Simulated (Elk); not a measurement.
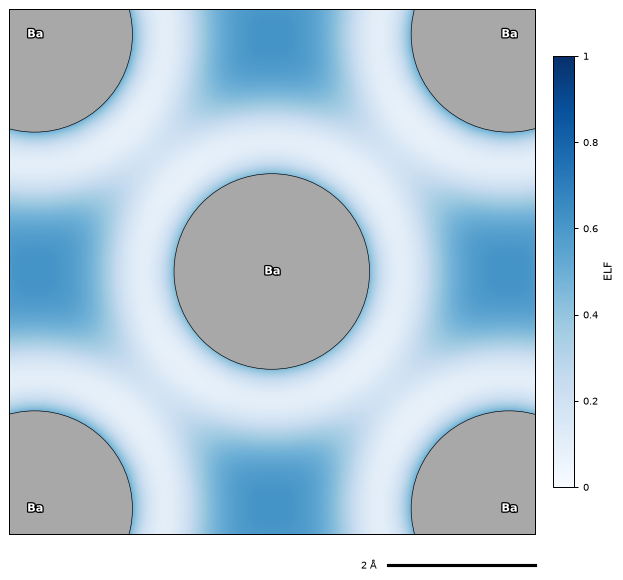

*Ba. Electron localisation function on the (010) plane of the conventional cell. Grey discs cover the atomic cores.*

Space group Fm-3m; a structure from a database of computed crystals, not necessarily the ambient phase.

All numbers below come from Elk Kohn-Sham DFT of a periodic cell, PBE, APW+lo with extra local orbitals (Elk 11.2.3 (patched build)).

The calculation treats all electrons.

Describe what can be read from this map.

- The plane passes through Ba nuclei.
- Ba–Ba (4.57 Å): the ELF is about 0.20 at the midpoint (no localised pair shows between them).

Cost: the PBE single point behind this took 9.2 s of wall time on 4 threads of Intel Xeon Gold 6455B (Sapphire Rapids). Launch command: `OMP_NUM_THREADS=4 elk`. The host was shared, so the time is rough.
